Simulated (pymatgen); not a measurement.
# Mg₂TiO₄ with part of its Mg replaced by Ba

Mg₂TiO₄ (space group Imma, No. 74), with a = 6.011 Å, b = 6.031 Å and c = 8.533 Å (computed by DFT). Kinematic patterns for Cu Kα₁ radiation (1.5406 Å), with 10 %, 20 % and 30 % of the Mg atoms replaced at random by Ba. Each pattern is scaled to its strongest line.

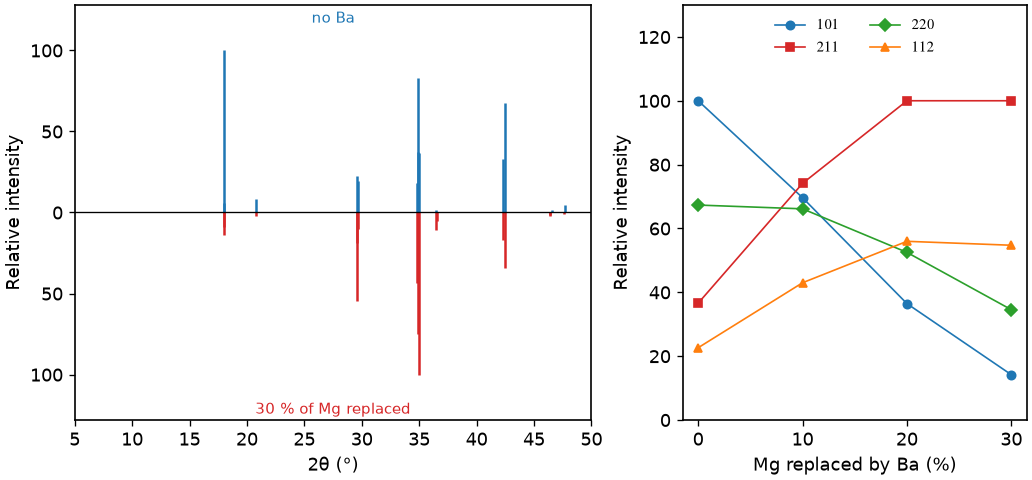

(101) at 18.04° changes most, from 100 % of the strongest line to 14 %. Ba has 56 electrons, Mg 12, so the site scatters X-rays more strongly, and lines in which it adds to or cancels the other atoms grow or fade. The cell was kept fixed, so the lines stay where they are; in a real solid solution the lattice constants would change too and shift them. The structure is taken as given: this run doesn't tell whether it is the form that the compound takes at room conditions.

Wall times of the underlying runs (pymatgen, X-ray powder pattern, Mg2TiO4): 4 runs, 1.4 s each, on 1 thread of Arm Neoverse V1, shared host.
